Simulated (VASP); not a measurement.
## Lattice of GeRh across functionals and dispersion corrections

How close do the usual functionals, with and without dispersion, come to the cell of GeRh? The levels: LDA, PBEsol, r2SCAN, r2SCAN + rVV10, AM05, rev-vdW-DF2 and optB86b-vdW. The start is a cell from a database of measured crystal structures.

Calculated with VASP 6.6.1; LDA; plane waves and PAW (Ge_d, Rh_pv), in the first sound run; inputs show where later runs differ.

**Measured values to reproduce.**

For RhGe, orthorhombic MnP-type (crystal grown from Bi flux), “Strong Electron-Phonon Coupling Superconductivity Induced by a Low-lying Phonon in IrGe” (2018, arxiv:1803.07238) gives, by single crystal X-ray diffraction: lattice constant a (a, Pnma setting) 5.704 ± 0.002 Å [measurement temperature not stated; flux-grown crystal]; lattice constant b (b, Pnma setting) 3.215 ± 0.001 Å [measurement temperature not stated; flux-grown crystal]; lattice constant c (c, Pnma setting) 6.504 ± 0.002 Å [measurement temperature not stated; flux-grown crystal].

## Step 1: Set-up

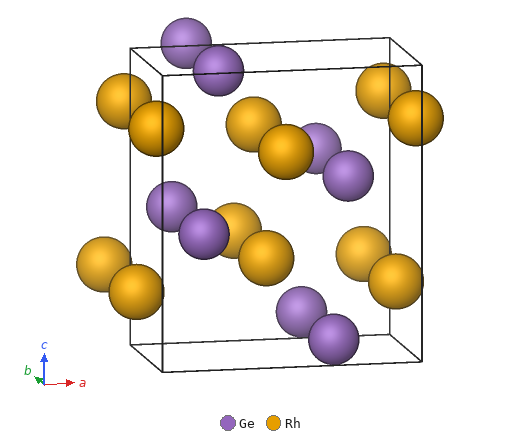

Start, viewed slightly off an axis; germanium purple, rhodium orange. 1×2×1 cells are drawn. Some periodic images of atoms are drawn too.

As a file:

```cif
data_structure
_symmetry_space_group_name_H-M 'Pnma'
_symmetry_Int_Tables_number 62
_cell_length_a 5.7000
_cell_length_b 3.2500
_cell_length_c 6.4800
_cell_angle_alpha 90.000
_cell_angle_beta 90.000
_cell_angle_gamma 90.000
_cell_volume 120.04
loop_
_atom_site_label
_atom_site_type_symbol
_atom_site_symmetry_multiplicity
_atom_site_Wyckoff_symbol
_atom_site_fract_x
_atom_site_fract_y
_atom_site_fract_z
_atom_site_occupancy
Ge1 Ge 4 c 0.80900 0.75000 0.56400 1
Rh1 Rh 4 c 0.99300 0.75000 0.20200 1
```

## Step 2: Relaxation with LDA

The start need not lie at this functional's minimum. ISIF = 3 frees volume, shape and positions, and EDIFFG sets the threshold on forces and stress at which the search stops. LDA, the lowest rung, knows the local density alone.

Input file INCAR:

```
SYSTEM = GeRh
PREC = Accurate
ENCUT = 520
EDIFF = 1E-06
NELM = 100
ISMEAR = -1
SIGMA = 0.05
LREAL = .FALSE.
ALGO = Normal
GGA = CA
NBANDS = 71
LASPH = .TRUE.
LORBIT = 11
LWAVE = .FALSE.
LCHARG = .FALSE.
KPAR = 8
IBRION = 2
NSW = 60
ISIF = 3
EDIFFG = -0.01
```

Input file POSCAR:

```
GeRh
1.0
    5.7000000000      0.0000000000      0.0000000000
    0.0000000000      3.2500000000      0.0000000000
    0.0000000000      0.0000000000      6.4800000000
Ge Rh
4 4
Direct
    0.8090000000      0.7500000000      0.5640000000
    0.1910000000      0.2500000000      0.4360000000
    0.6910000000      0.2500000000      0.0640000000
    0.3090000000      0.7500000000      0.9360000000
    0.9930000000      0.7500000000      0.2020000000
    0.0070000000      0.2500000000      0.7980000000
    0.5070000000      0.2500000000      0.7020000000
    0.4930000000      0.7500000000      0.2980000000
```

Input file KPOINTS:

```
Automatic mesh
0
Gamma
4 6 3
0 0 0
```

The projector-augmented-wave data sets are Ge_d and Rh_pv (PBE family, release 64).

The run is started by

```
$ mpirun -np 8 vasp_std
```

Output:

```text
[banner, memory and clock lines left out]
running    8 mpi-ranks, on    1 nodes
 distrk:  each k-point on    1 cores,    8 groups
 distr:  one band on    1 cores,    1 groups

 POSCAR found type information on POSCAR GeRh
 POSCAR found :  2 types and       8 ions
|                                                                             |
|           W    W    AA    RRRRR   N    N  II  N    N   GGGG   !!!           |
|           W    W   A  A   R    R  NN   N  II  NN   N  G    G  !!!           |
|           W    W  A    A  R    R  N N  N  II  N N  N  G       !!!           |
|           W WW W  AAAAAA  RRRRR   N  N N  II  N  N N  G  GGG   !            |
|           WW  WW  A    A  R   R   N   NN  II  N   NN  G    G                |
|           W    W  A    A  R    R  N    N  II  N    N   GGGG   !!!           |
|                                                                             |
|     For optimal performance we recommend to set                             |
|       NCORE = 2 up to number-of-cores-per-socket                            |
|     NCORE specifies how many cores store one orbital (NPAR=cpu/NCORE).      |
|     This setting can greatly improve the performance of VASP for DFT.       |
|     The default, NCORE=1 might be grossly inefficient on modern             |
|     multi-core architectures or massively parallel machines. Do your        |
|     Unfortunately you need to use the default for GW and RPA                |
|     calculations (for HF NCORE is supported but not extensively tested      |
|     yet).                                                                   |
|                                                                             |

|                                                                             |
|               ----> ADVICE to this user running VASP <----                  |
|                                                                             |
|     You enforced a specific xc type in the INCAR file but a different       |
|     [... a line on the potential file left out ...]
|     I HOPE YOU KNOW WHAT YOU ARE DOING!                                     |
|                                                                             |

 LDA part: xc-table for (Slater(with rela. corr.)+CA(PZ))
 , standard interpolation
 POSCAR, INCAR and KPOINTS ok, starting setup
 FFT: planning ... GRIDC
 FFT: planning ... GRID_SOFT
 FFT: planning ... GRID
 WAVECAR not read
 entering main loop
       N       E                     dE             d eps       ncg     rms          rms(c)
DAV:   1     0.177596308373E+04    0.17760E+04   -0.55354E+04  4770   0.428E+03
DAV:   2     0.243304150702E+03   -0.15327E+04   -0.14747E+04  3408   0.119E+03
DAV:   3    -0.401849958076E+02   -0.28349E+03   -0.27136E+03  3472   0.286E+02
DAV:   4    -0.620786028229E+02   -0.21894E+02   -0.21373E+02  4016   0.847E+01
DAV:   5    -0.627396428127E+02   -0.66104E+00   -0.65999E+00  3780   0.166E+01    0.222E+01
DAV:   6    -0.610669776664E+02    0.16727E+01   -0.12285E+01  3915   0.184E+01    0.651E+00
DAV:   7    -0.604893785042E+02    0.57760E+00   -0.26037E+00  3957   0.117E+01    0.559E+00
DAV:   8    -0.603599617914E+02    0.12942E+00   -0.42177E-01  3837   0.333E+00    0.861E-01
DAV:   9    -0.603573564730E+02    0.26053E-02   -0.27295E-02  4475   0.129E+00    0.349E-01
DAV:  10    -0.603567075658E+02    0.64891E-03   -0.39456E-03  4323   0.502E-01    0.100E-01
DAV:  11    -0.603566409793E+02    0.66587E-04   -0.44139E-04  4032   0.136E-01    0.287E-02
DAV:  12    -0.603566414621E+02   -0.48277E-06   -0.51877E-05  4145   0.574E-02    0.757E-03
DAV:  13    -0.603566407462E+02    0.71588E-06   -0.52870E-06  3210   0.138E-02
   1 F= -.60356641E+02 E0= -.60330167E+02  d E =-.603566E+02
 curvature:   0.00 expect dE= 0.000E+00 dE for cont linesearch  0.000E+00
 trial: gam= 0.00000 g(F)=  0.690E-02 g(S)=  0.395E+00 ort = 0.000E+00 (trialstep = 0.100E+01)
 search vector abs. value=  0.402E+00
 bond charge predicted
       N       E                     dE             d eps       ncg     rms          rms(c)
DAV:   1    -0.749607666568E+02   -0.14604E+02   -0.21124E+02  4225   0.112E+02    0.355E+01
DAV:   2    -0.627837194124E+02    0.12177E+02   -0.55119E+01  3549   0.479E+01    0.116E+01
DAV:   3    -0.607943269294E+02    0.19894E+01   -0.47857E+00  4352   0.193E+01    0.536E+00
DAV:   4    -0.602805819406E+02    0.51374E+00   -0.11340E+00  4217   0.689E+00    0.280E+00
DAV:   5    -0.602087967688E+02    0.71785E-01   -0.12479E-01  3936   0.235E+00    0.103E+00
DAV:   6    -0.602040056125E+02    0.47912E-02   -0.14070E-02  3854   0.692E-01    0.218E-01
DAV:   7    -0.602037624954E+02    0.24312E-03   -0.11074E-03  4185   0.250E-01    0.475E-02
DAV:   8    -0.602037214233E+02    0.41072E-04   -0.13351E-04  4411   0.113E-01    0.182E-02
DAV:   9    -0.602037195374E+02    0.18859E-05   -0.22521E-05  3958   0.324E-02    0.697E-03
DAV:  10    -0.602037188964E+02    0.64100E-06   -0.22723E-06  2822   0.101E-02
   2 F= -.60203719E+02 E0= -.60179543E+02  d E =0.152922E+00
[... from here on, the cycles between the ionic steps are left out ...]
   3 F= -.60434946E+02 E0= -.60408976E+02  d E =-.783051E-01
   4 F= -.60434965E+02 E0= -.60409010E+02  d E =-.783243E-01
   5 F= -.60441203E+02 E0= -.60415716E+02  d E =-.623754E-02
   6 F= -.60442560E+02 E0= -.60417552E+02  d E =-.759509E-02
   7 F= -.60446677E+02 E0= -.60422542E+02  d E =-.411699E-02
   8 F= -.60454691E+02 E0= -.60434263E+02  d E =-.121310E-01
   9 F= -.60456477E+02 E0= -.60436491E+02  d E =-.178610E-02
  10 F= -.60460533E+02 E0= -.60441574E+02  d E =-.584166E-02
  11 F= -.60462308E+02 E0= -.60444375E+02  d E =-.761722E-02
  12 F= -.60462692E+02 E0= -.60444540E+02  d E =-.800099E-02
  13 F= -.60464678E+02 E0= -.60446655E+02  d E =-.198607E-02
  14 F= -.60468816E+02 E0= -.60451169E+02  d E =-.612420E-02
  15 F= -.60468496E+02 E0= -.60451630E+02  d E =-.580347E-02
  16 F= -.60470107E+02 E0= -.60452824E+02  d E =-.741510E-02
  17 F= -.60470815E+02 E0= -.60453604E+02  d E =-.708181E-03
  18 F= -.60471218E+02 E0= -.60454118E+02  d E =-.111071E-02
  19 F= -.60471795E+02 E0= -.60454721E+02  d E =-.577030E-03
  20 F= -.60471861E+02 E0= -.60454800E+02  d E =-.643415E-03
  21 F= -.60471862E+02 E0= -.60454803E+02  d E =-.644516E-03
  22 F= -.60471862E+02 E0= -.60454802E+02  d E =-.644576E-03
  23 F= -.60471982E+02 E0= -.60454929E+02  d E =-.119690E-03
  24 F= -.60472114E+02 E0= -.60455081E+02  d E =-.252007E-03
  25 F= -.60472122E+02 E0= -.60455094E+02  d E =-.259279E-03
 curvature:  -1.34 expect dE=-0.779E-04 dE for cont linesearch -0.467E-07
 trial: gam= 0.22307 g(F)=  0.339E-04 g(S)=  0.241E-04 ort =-0.339E-05 (trialstep = 0.846E+00)
 search vector abs. value=  0.730E-04
 bond charge predicted
       N       E                     dE             d eps       ncg     rms          rms(c)
DAV:   1    -0.604722326910E+02   -0.11099E-03   -0.12527E-02  4197   0.750E-01    0.784E-02
DAV:   2    -0.604721898977E+02    0.42793E-04   -0.90478E-04  3930   0.222E-01    0.392E-02
DAV:   3    -0.604721666302E+02    0.23268E-04   -0.74567E-05  4220   0.684E-02    0.200E-02
DAV:   4    -0.604721571574E+02    0.94728E-05   -0.24460E-05  4415   0.373E-02    0.439E-03
DAV:   5    -0.604721572762E+02   -0.11878E-06   -0.47609E-06  3012   0.192E-02
  26 F= -.60472157E+02 E0= -.60455119E+02  d E =-.355171E-04
 trial-energy change:   -0.000036  1 .order   -0.000029   -0.000048   -0.000010
 step:   0.9481(harm=  1.0617)  dis= 0.00059  next Energy=   -60.472158 (dE=-0.361E-04)
 reached required accuracy - stopping structural energy minimisation
```

Elapsed: 4.2 min, on 8 MPI ranks of AMD EPYC 9R45, shared host; peak memory 2.5 GiB; 32 min of CPU time.

Lines that name or quote the potential files are left out of all logs, and their timing lines are given in words.

Parts of OUTCAR (step 2):

```text
ion  position               nearest neighbor table
   1  0.809  0.750  0.564-   6 2.49   6 2.49   8 2.49   7 2.53   7 2.53   5 2.57   2 2.84   2 2.84

  LATTYP: Found a simple orthorhombic cell.
 ALAT       =     3.2500000000
 B/A-ratio  =     1.7538461538
 C/A-ratio  =     1.9938461538

 Subroutine GETGRP returns: Found  8 space group operations
 (whereof  2 operations were pure point group operations)

The static configuration has the point symmetry S_2 .
 The point group associated with its full space group is D_2h.

 Found     24 irreducible k-points:

   k-points           NKPTS =     24   k-points in BZ     NKDIM =     24   number of bands    NBANDS=     71

   dimension x,y,z NGX =    42 NGY =   24 NGZ =   48
   dimension x,y,z NGXF=    84 NGYF=   48 NGZF=   96

   ENCUT  =  520.0 eV  38.22 Ry    6.18 a.u.  10.60  6.04 12.05*2*pi/ulx,y,z

   NELECT =     116.0000    total number of electrons

 k-points in reciprocal lattice and weights: Automatic mesh
   0.00000000  0.00000000  0.00000000       0.014
   0.25000000  0.00000000  0.00000000       0.028
   0.50000000  0.00000000  0.00000000       0.014
   0.00000000  0.16666667  0.00000000       0.028
   0.25000000  0.16666667  0.00000000       0.056
   0.50000000  0.16666667  0.00000000       0.028
   0.00000000  0.33333333  0.00000000       0.028
   0.25000000  0.33333333  0.00000000       0.056
   0.50000000  0.33333333  0.00000000       0.028
[...]
0.25000000  0.50000000  0.33333333       0.056
   0.50000000  0.50000000  0.33333333       0.028

 average (electrostatic) potential at core
       1 -68.7754       2 -68.7754       3 -68.7754       4 -68.7754       5 -72.3233
       6 -72.3233       7 -72.3233       8 -72.3233

 E-fermi :   9.4187

 k-point     1 :       0.0000    0.0000    0.0000
  band No.  band energies     occupation
    ...
     54       8.0350      2.00000
     55       8.2079      2.00000
     56       8.3721      2.00000
     57       8.4913      2.00000
     58       9.2903      1.85747
     59      10.1485      0.00000
     60      10.2870      0.00000
     61      12.0419      0.00000
     62      12.2651      0.00000
     63      14.3717      0.00000
    ...

 k-point     2 :       0.2500    0.0000    0.0000
  band No.  band energies     occupation
    ...
     54       8.0519      2.00000
     55       8.1831      2.00000
     56       8.2622      2.00000
     57       8.4994      2.00000
     58       8.9493      1.99983
     59      10.3956      0.00000
     60      11.2446      0.00000
     61      12.5458      0.00000
     62      13.2233      0.00000
     63      13.2430      0.00000
    ...

 k-point     3 :       0.5000    0.0000    0.0000
  band No.  band energies     occupation
    ...
     54       7.5377      2.00000
     55       8.3914      2.00000
     56       8.3914      2.00000
     57       8.4470      2.00000
     58       8.4470      2.00000
     59      11.4060      0.00000
     60      11.4060      0.00000
     61      13.0170      0.00000
     62      13.0170      0.00000
     63      13.6561      0.00000
    ...

  Total        0.0733286      0.0264636      0.0451719      0.0000000      0.0000000      0.0000000
  in kB        1.0010880      0.3612837      0.6166905      0.0000000      0.0000000      0.0000000
  external PRESSURE =       0.6596874 kB  Pullay stress =       0.0000000 kB

  energy-cutoff  :      520.00
  volume of cell :      117.36
      direct lattice vectors                 reciprocal lattice vectors
     5.561618330  0.000000000  0.000000000     0.179803780 -0.000000000  0.000000000
     0.000000000  3.369664028  0.000000000    -0.000000000  0.296765491  0.000000000
     0.000000000  0.000000000  6.262159749     0.000000000  0.000000000  0.159689315

 POSITION                                       TOTAL-FORCE (eV/Angst)
 -----------------------------------------------------------------------------------
      4.50094      2.52725      3.57846         0.003974      0.000000     -0.004055
      1.06068      0.84242      2.68370        -0.003974     -0.000000      0.004055
      3.84149      0.84242      0.44738        -0.003974     -0.000000     -0.004055
      1.72013      2.52725      5.81478         0.003974      0.000000      0.004055
      5.52304      2.52725      1.26125         0.002889      0.000000     -0.001613
      0.03858      0.84242      5.00091        -0.002889     -0.000000      0.001613
      2.81939      0.84242      4.39233        -0.002889     -0.000000     -0.001613
      2.74223      2.52725      1.86983         0.002889      0.000000      0.001613
 -----------------------------------------------------------------------------------
    total drift:                                0.000000      0.000000     -0.000000

  FREE ENERGIE OF THE ION-ELECTRON SYSTEM (eV)
  ---------------------------------------------------
  free  energy   TOTEN  =       -60.4721572762 eV

  energy  without entropy=      -60.4380813671  energy(sigma->0) =      -60.45511932

 reached required accuracy - stopping structural energy minimisation

 total charge
# of ion       s       p       d       tot
------------------------------------------
    1        1.121   1.227  10.122  12.470
    2        1.121   1.227  10.122  12.470
    3        1.121   1.227  10.122  12.470
    4        1.121   1.227  10.122  12.470
    5        0.355   6.299   7.334  13.988
    6        0.355   6.299   7.334  13.988
    7        0.355   6.299   7.334  13.988
    8        0.355   6.299   7.334  13.988
--------------------------------------------------
tot          5.902  30.102  69.826 105.831

[... 3 further parts left out ...]
```

CONTCAR:

```
GeRh
   1.00000000000000
     5.5616183296516422    0.0000000000000000    0.0000000000000000
     0.0000000000000000    3.3696640279531507    0.0000000000000000
     0.0000000000000000    0.0000000000000000    6.2621597492127306
  Ge              Rh
     4     4
Direct
     0.8092858570076571    0.7500000000000000    0.5714414255474594
     0.1907141429923431    0.2500000000000000    0.4285585744525409
     0.6907141429923429    0.2500000000000000    0.0714414255474590
     0.3092858570076569    0.7500000000000000    0.9285585744525406
     0.9930626438412992    0.7500000000000000    0.2014078210723083
     0.0069373561587008    0.2500000000000000    0.7985921789276915
     0.5069373561587008    0.2500000000000000    0.7014078210723085
     0.4930626438412993    0.7500000000000000    0.2985921789276916
```

The k-mesh is coarse for a metal. The PAW data sets were made with PBE, though LDA sets exist; this is a small mismatch. The run keeps the 8 symmetry operations of its start, so it cannot find a distortion of lower symmetry.

The steps of the relaxation (22 of 26):

```
step  energy less that of the first step (eV)  largest force (eV/Å)  pressure (GPa)  volume (Å³)
   1                                   0.0000                0.1350           -6.03       120.04
   2                                   0.1529                0.1961           13.08       110.48
   3                                  -0.0783                0.0981            0.17       116.39
   5                                  -0.0846                0.0494            0.16       116.47
   6                                  -0.0859                0.1270            0.12       116.58
   7                                  -0.0900                0.1312           -0.19       116.83
   8                                  -0.0980                0.1666           -1.01       117.59
   9                                  -0.0998                0.1632           -0.85       117.53
  11                                  -0.1057                0.1755            0.67       117.02
  12                                  -0.1061                0.1582            0.31       117.12
  13                                  -0.1080                0.1422            0.29       117.18
  14                                  -0.1122                0.0970            0.09       117.36
  15                                  -0.1119                0.0666           -0.42       117.71
  16                                  -0.1135                0.0619           -0.20       117.52
  18                                  -0.1146                0.0409            0.34       117.17
  19                                  -0.1152                0.0243            0.15       117.33
  20                                  -0.1152                0.0214           -0.01       117.39
  21                                  -0.1152                0.0216           -0.07       117.40
  22                                  -0.1152                0.0214           -0.03       117.40
  24                                  -0.1155                0.0132           -0.04       117.38
  25                                  -0.1155                0.0117           -0.01       117.38
  26                                  -0.1155                0.0057            0.07       117.36
```

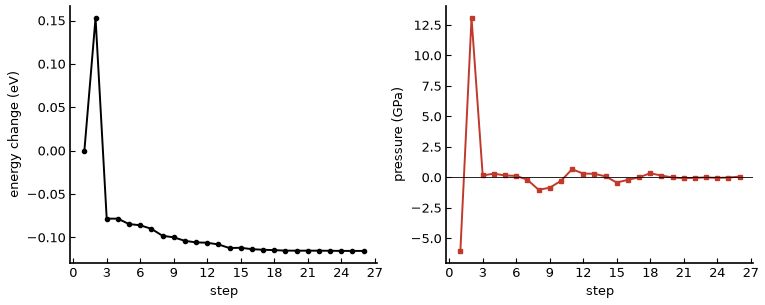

Energy and pressure along the relaxation.

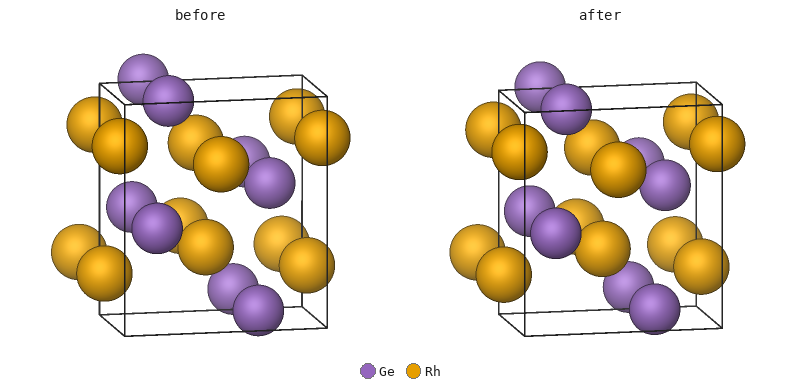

Before and after, at one scale.

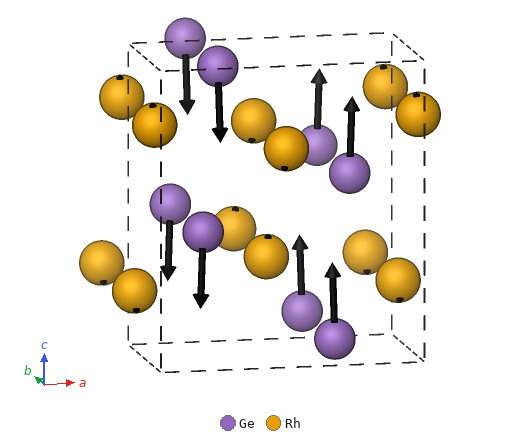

Displacements in the relaxation, exaggerated, measured against the changing cell; the longest in the cell stands for 0.05 Å. 1×2×1 cells are drawn. Some periodic images of atoms are drawn too.

```
conventional cell, symmetrised  before  after  change
                         a (Å)   5.700  5.562  -2.4 %
                         b (Å)   3.250  3.370  +3.7 %
                         c (Å)   6.480  6.262  -3.4 %
              volume (Å³/atom)   15.01  14.67  -2.2 %
```

The atoms that moved most (Å, as changes of fractional coordinates times the final cell):

```
atom      dx     dy      dz  length
 Ge4   0.002  0.000  -0.047   0.047
 Ge1   0.002  0.000   0.047   0.047
 Ge3  -0.002  0.000   0.047   0.047
 Ge2  -0.002  0.000  -0.047   0.047
```

Final coordinates:

```cif
data_structure
_symmetry_space_group_name_H-M 'P 1'
_symmetry_Int_Tables_number 1
_cell_length_a 5.5616
_cell_length_b 3.3697
_cell_length_c 6.2622
_cell_angle_alpha 90.000
_cell_angle_beta 90.000
_cell_angle_gamma 90.000
_cell_volume 117.36
loop_
_atom_site_label
_atom_site_type_symbol
_atom_site_fract_x
_atom_site_fract_y
_atom_site_fract_z
_atom_site_occupancy
Ge1 Ge 0.80929 0.75000 0.57144 1
Ge2 Ge 0.19071 0.25000 0.42856 1
Ge3 Ge 0.69071 0.25000 0.07144 1
Ge4 Ge 0.30929 0.75000 0.92856 1
Rh5 Rh 0.99306 0.75000 0.20141 1
Rh6 Rh 0.00694 0.25000 0.79859 1
Rh7 Rh 0.50694 0.25000 0.70141 1
Rh8 Rh 0.49306 0.75000 0.29859 1
```

Numbers from this step:

| Item | Value |
| --- | --- |
| electrons | 116 |
| bands | 71 |
| irreducible k-points | 24 |
| symmetry operations | 8 |
| free energy (TOTEN) | -60.4722 eV |
| energy at zero smearing | -60.4551 eV |
| Fermi energy | 9.419 eV |
| pressure | 0.06597 GPa |
| metallic | yes |
| SCF cycles over all ionic steps | 181 |

It ends with a largest force of 0.006 eV/Å and a pressure of 0.07 GPa. The volume lies -2.2 % from that of the database's start, which holds the thermal and zero-point expansion of its experiment. The conventional cell has a = 5.562, b = 3.370 and c = 6.262 Å.

(Continued in part 2 of 4.)

[Lines on the potential files, build, host, timing and source positions are cut from VASP's logs without a mark.]

[Logs are printed without paths, hosts, clocks, repeated set-up lines and the standing remarks that a program may print on its own settings, such as how far it seeks lower states.]

[Hosts, paths, dates, database ids (printed as entryN), source tags and the programs' standing remarks are cut or masked in the printed files.]

[A measured line is paired with the nearest computed mode of its activity, which favours agreement.]

[In band tables of VASP the shares of atoms and orbitals are scaled to a sum of 1 inside the atoms' spheres.]
